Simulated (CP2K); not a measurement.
# H2O2 (hydrogen peroxide): B3LYP/def2-TZVPP

What is the energy change on altering one bond length of H2O2 (hydrogen peroxide) at B3LYP/def2-TZVPP? 

Program for the calculation: CP2K 2026.2.

1 further run of the same task is left out (set aside as unsound or not needed).

**What is known from experiment.**

Hydrogen peroxide is a twisted chain in which a single O–O bond joins two hydroxyl groups turned out of a common plane. In the gas the O–O bond is 1.4518 ± 0.0006 Å long and the O–H bond 0.962 ± 0.001 Å, with an H–O–O angle of 100.0 ± 0.1° and a dihedral angle of 113.7 ± 0.2° [2]. These are equilibrium parameters, fitted to the rotational constants of HOOH, HOOD and DOOD after coupled-cluster corrections for vibration [2]. They can be compared directly with a computed minimum, though they are not wholly independent of theory.

The measured rotational constants describe the vibrating molecule. For the ground state of HOOH, A, B and C are 301730.35, 26168.41 and 25158.11 MHz, and for DOOD 165084.51, 23328.73 and 22018.50 MHz, all quoted from earlier work [2]. Vibrational averaging places them below the constants of the static equilibrium structure, so a calculation at the minimum should give larger ones.

The two hydroxyl groups can also tunnel through the trans barrier between mirror-image forms, which splits the ground state. In HOOD, studied by submillimetre and far-infrared spectroscopy in a flowing gas of mixed isotopologues at room temperature, the splitting is 173461.54 ± 0.02 MHz [2], or roughly 6 cm⁻¹. The fit includes interaction between the two sublevels and gives each its own constants: A, B and C are 212836.71, 24848.38 and 23397.99 MHz in the lower, and 212665.34, 24812.97 and 23447.92 MHz in the upper, with fit uncertainties below 0.1 MHz [2]. A static calculation has no such splitting; it appears only when the torsional motion is solved on the potential. It also depends strongly on isotope, and in HOOH is roughly twice as large.

The infrared bands belong to H₂O₂ in ices and are doubtful as frequencies of the free molecule. After electron-irradiated water ice had been warmed to 170 K and most of the water had sublimed, the residue showed the asymmetric bend at 1389 cm⁻¹, the symmetric bend at 1454 cm⁻¹ and their combination at 2848 cm⁻¹ [3]. In the crystalline water ice at 12 K the combination band lay at 2851 ± 2 cm⁻¹ and was about 45 cm⁻¹ wide [3]. Hydrogen bonding stiffens the bends, the asymmetric one most, and so puts them well above their gas-phase positions. H₂¹⁸O₂, formed at 10 K in an ice grown from acetylene, ¹⁸O₂ and hydrogen atoms, absorbed at 832 and 1384 cm⁻¹ in reflection–absorption spectra [1]; the lower band is probably the O–O stretch.

Sources

[1] "Formation of complex molecules in translucent clouds: Acetaldehyde, vinyl alcohol, ketene, and ethanol via nonenergetic processing of C2H2 ice" (2020, arXiv:2002.06971)
[2] "Accidental Interaction in the Torsional Spectrum of Singly Deuterated Hydrogen Peroxide HOOD" (2021, arXiv:2105.09186)
[3] "Formation of Hydrogen, Oxygen, and Hydrogen Peroxide in Electron Irradiated Crystalline Water Ice" (2005, arXiv:astro-ph/0511548)

The runs below aren't set against these values.

## (1) Starting point

H2O2 has 4 atoms, charge 0, and is taken as a singlet. SMILES: `OO`. Geometry: relaxed at PBE0-D4/def2-TZVP.

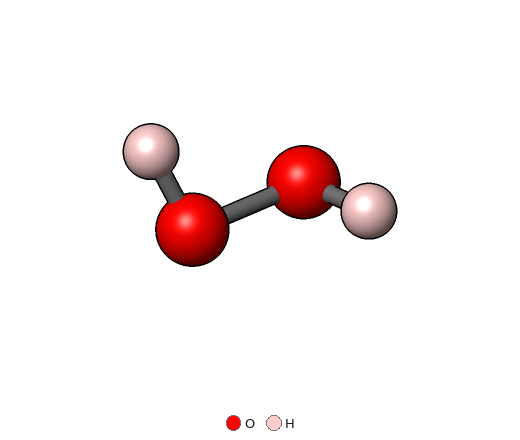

Viewed from a chosen angle; oxygen red, hydrogen pink.

## (2) A single-point energy at B3LYP/def2-TZVPP

Contents of calc.inp:

```
&GLOBAL
 PROJECT_NAME calc
 RUN_TYPE ENERGY
 PRINT_LEVEL MEDIUM
&END GLOBAL

&FORCE_EVAL
 METHOD Quickstep
 &DFT
  BASIS_SET_FILE_NAME ./def2_tzvpp.basis
  POTENTIAL_FILE_NAME POTENTIAL
  &QS
   METHOD GAPW
   EPS_DEFAULT 1.0E-10
  &END QS
  &MGRID
   CUTOFF 280
   REL_CUTOFF 50
   NGRIDS 4
  &END MGRID
  &POISSON
   PERIODIC NONE
   POISSON_SOLVER MULTIPOLE
  &END POISSON
  &SCF
   SCF_GUESS ATOMIC
   EPS_SCF 1.0E-07
   MAX_SCF 100
   ADDED_MOS 3
   &DIAGONALIZATION
    ALGORITHM STANDARD
   &END DIAGONALIZATION
   &MIXING
    METHOD DIRECT_P_MIXING
    ALPHA 0.4
   &END MIXING
  &END SCF
  &XC
   &XC_FUNCTIONAL
    &HYB_GGA_XC_B3LYP
    &END HYB_GGA_XC_B3LYP
   &END XC_FUNCTIONAL
   &HF
    FRACTION 0.2
    &SCREENING
     EPS_SCHWARZ 1.0E-10
    &END SCREENING
    &MEMORY
     MAX_MEMORY 1050
    &END MEMORY
   &END HF
  &END XC
  &PRINT
   &MOMENTS
    PERIODIC F
    REFERENCE COM
    MAX_MOMENT 1
   &END MOMENTS
   &MO ON
    ENERGIES T
    OCCUPATION_NUMBERS T
    NDIGITS 6
    &EACH
     QS_SCF 0
    &END EACH
    ADD_LAST NUMERIC
   &END MO
   &LOWDIN ON
   &END LOWDIN
   &HIRSHFELD OFF
   &END HIRSHFELD
  &END PRINT
 &END DFT
 &SUBSYS
  &CELL
   ABC 7.7 9.1 8.2
   PERIODIC NONE
  &END CELL
  &COORD
   SCALED T
   O    0.45201948   0.44423077   0.51821341
   O    0.52151299   0.58813187   0.53971341
   H    0.53944805   0.38534066   0.57148171
   H    0.54798052   0.61465934   0.42851829
  &END COORD
  &KIND O
   BASIS_SET def2-TZVPP
   POTENTIAL ALL
   LEBEDEV_GRID 194
   RADIAL_GRID 100
  &END KIND
  &KIND H
   BASIS_SET def2-TZVPP
   POTENTIAL ALL
   LEBEDEV_GRID 194
   RADIAL_GRID 100
  &END KIND
 &END SUBSYS
&END FORCE_EVAL
```

Command:

```sh
$ OMP_NUM_THREADS=1 cp2k.psmp -i calc.inp -o calc.out
```

Output, cut to the lines that bear on the results:

```text
CP2K| version string:                                       CP2K version 2026.2
[...]
 GLOBAL| Method name                                                        CP2K
[...]
 GLOBAL| Run type                                                         ENERGY
[...]
 DFT| Spin restricted Kohn-Sham (RKS) calculation                            RKS
 DFT| Multiplicity                                                             1
[...]
 DFT| Charge                                                                   0
[...]
 FUNCTIONAL| HYB_GGA_XC_B3LYP:
[...]
 QS| Method:                                                                GAPW
[...]
 QS| Density cutoff [a.u.]:                                                140.0
[...]
 QS| Relative density cutoff [a.u.]:                                        25.0
[...]
                             - Atoms:                                          4
[...]
                             - Spherical basis functions:                     90
[...]
 Number of electrons:                                                         18
[...]
     1 P_Mix/Diag. 0.40E+00    2.5     0.25101955      -151.7615567043 -1.52E+02
[...]
    13 DIIS/Diag.  0.11E-06    0.9     0.00000003      -151.6207058185 -1.25E-12
  *** SCF run converged in    13 steps ***
[...]
  Overlap energy of the core charge distribution:               0.00000008864929
  Self energy of the core charge distribution:               -148.64118837347587
  Core Hamiltonian energy:                                    -11.80444852533088
  Hartree energy:                                              37.27572124406221
  Exchange-correlation energy:                                 -5.41344141336281
  Hartree-Fock Exchange energy:                                -3.41599359170061
[...]
                     Mulliken Population Analysis
 #  Atom  Element  Kind  Atomic population                           Net charge
       1     O        1          8.217628                             -0.217628
       2     O        1          8.217480                             -0.217480
       3     H        2          0.782378                              0.217622
       4     H        2          0.782514                              0.217486
 # Total charge                             18.000000                 -0.000000
[...]
  Dipole moment [Debye]
    X=  0.1526549E+01 Y= -0.5136361E+00 Z= -0.8259580E+00  Total=      1.8100775
 ENERGY| Total FORCE_EVAL ( QS ) energy [hartree]           -151.620705818484737
[...]
```

It took 14 s on 1 thread of Arm Neoverse V2, shared host; peak memory 0.46 GiB.

## (3) The distorted shape, same level

Contents of molecule.inp:

```
&GLOBAL
 PROJECT_NAME molecule
 RUN_TYPE ENERGY
 PRINT_LEVEL MEDIUM
&END GLOBAL
&FORCE_EVAL
 METHOD QS
 &DFT
  BASIS_SET_FILE_NAME ./def2_tzvpp.basis
  POTENTIAL_FILE_NAME POTENTIAL
  &QS
   METHOD GAPW
   EPS_DEFAULT 1.0E-10
  &END QS
  &MGRID
   CUTOFF 280
   REL_CUTOFF 50
   NGRIDS 4
  &END MGRID
  &POISSON
   PERIODIC NONE
   POISSON_SOLVER MULTIPOLE
  &END POISSON
  &SCF
   SCF_GUESS ATOMIC
   EPS_SCF 1.0E-07
   MAX_SCF 80
   ADDED_MOS 10
   &DIAGONALIZATION
    ALGORITHM STANDARD
   &END DIAGONALIZATION
   &MIXING
    METHOD DIRECT_P_MIXING
    ALPHA 0.4
   &END MIXING
  &END SCF
  &XC
   &XC_FUNCTIONAL
    &HYB_GGA_XC_B3LYP
    &END HYB_GGA_XC_B3LYP
   &END XC_FUNCTIONAL
   &HF
    FRACTION 0.2
    &SCREENING
     EPS_SCHWARZ 1.0E-10
    &END SCREENING
    &MEMORY
     MAX_MEMORY 1050
    &END MEMORY
   &END HF
  &END XC
  &PRINT
   &MOMENTS
    PERIODIC F
    REFERENCE COM
    MAX_MOMENT 1
   &END MOMENTS
   &MO ON
    ENERGIES T
    OCCUPATION_NUMBERS T
    NDIGITS 6
    &EACH
     QS_SCF 0
    &END EACH
    ADD_LAST NUMERIC
   &END MO
   &LOWDIN ON
   &END LOWDIN
   &HIRSHFELD OFF
   &END HIRSHFELD
  &END PRINT
 &END DFT
 &SUBSYS
  &CELL
   ABC 8.2 9.5 8.5
   PERIODIC NONE
  &END CELL
  &COORD
   UNIT bohr
   O     -1.9377025    -0.2879130    -0.6025543
   O     -0.9265100     2.1866834    -0.2693956
   H      0.3522449    -2.1108241     0.8832580
   H     -0.5413839     2.6428632    -1.9924479
  &END COORD
  &TOPOLOGY
   &CENTER_COORDINATES
   &END CENTER_COORDINATES
  &END TOPOLOGY
  &KIND O
   BASIS_SET def2-TZVPP
   POTENTIAL ALL
   LEBEDEV_GRID 194
   RADIAL_GRID 100
  &END KIND
  &KIND H
   BASIS_SET def2-TZVPP
   POTENTIAL ALL
   LEBEDEV_GRID 194
   RADIAL_GRID 100
  &END KIND
 &END SUBSYS
&END FORCE_EVAL
```

Command:

```sh
$ OMP_NUM_THREADS=1 cp2k.psmp molecule.inp > molecule.out
```

Output, cut to the lines that bear on the results:

```text
CP2K| version string:                                       CP2K version 2026.2
[...]
 GLOBAL| Method name                                                        CP2K
[...]
 GLOBAL| Run type                                                         ENERGY
[...]
 DFT| Spin restricted Kohn-Sham (RKS) calculation                            RKS
 DFT| Multiplicity                                                             1
[...]
 DFT| Charge                                                                   0
[...]
 FUNCTIONAL| HYB_GGA_XC_B3LYP:
[...]
 QS| Method:                                                                GAPW
[...]
 QS| Density cutoff [a.u.]:                                                140.0
[...]
 QS| Relative density cutoff [a.u.]:                                        25.0
[...]
                             - Atoms:                                          4
[...]
                             - Spherical basis functions:                     90
[...]
 Number of electrons:                                                         18
[...]
     1 P_Mix/Diag. 0.40E+00    2.6     0.25062164      -151.5052927672 -1.52E+02
[...]
    20 DIIS/Diag.  0.27E-06    0.9     0.00000009      -151.4924675548 -1.99E-13
  *** SCF run converged in    20 steps ***
[...]
  Overlap energy of the core charge distribution:               0.00000004432221
  Self energy of the core charge distribution:               -148.64118837347587
  Core Hamiltonian energy:                                    -12.31208108155986
  Hartree energy:                                              37.90285987991381
  Exchange-correlation energy:                                 -5.30335227944727
  Hartree-Fock Exchange energy:                                -3.36229161921017
[...]
                     Mulliken Population Analysis
 #  Atom  Element  Kind  Atomic population                           Net charge
       1     O        1          8.238268                             -0.238268
       2     O        1          8.153470                             -0.153470
       3     H        2          0.825351                              0.174649
       4     H        2          0.782911                              0.217089
 # Total charge                             18.000000                  0.000000
[...]
 ENERGY| Total FORCE_EVAL ( QS ) energy [hartree]           -151.492467554806581
[...]
```

Run time: 21 s. Hardware: 1 thread of Arm Neoverse V2, shared host; peak memory 0.49 GiB.

## (4) Results

At B3LYP/def2-TZVPP:

```
                                                         quantity          value
                                        first shape: total energy  -151.62071 Eh
                                       first shape: dipole moment         1.81 D
                                         first shape: HOMO energy       -7.87 eV
                                         first shape: LUMO energy        0.24 eV
                                       first shape: HOMO–LUMO gap        8.12 eV
                                    distorted shape: total energy  -151.49247 Eh
                                   distorted shape: dipole moment         1.76 D
                                     distorted shape: HOMO energy       -7.72 eV
                                     distorted shape: LUMO energy       -3.89 eV
                                   distorted shape: HOMO–LUMO gap        3.83 eV
energy change with the O1–H3 bond stretched from 0.965 to 1.737 Å       3.490 eV
```

**Reading.** One bond (distorted shape) is far stretched, which a spin-restricted single reference describes badly; a broken-symmetry solution may lie lower. With the O1–H3 bond stretched from 0.965 to 1.737 Å the energy rises by 3.49 eV (80 kcal/mol). The first shape isn't relaxed at this level, so the change isn't measured from a minimum. A restricted reference can't describe the breaking bond well at this length.
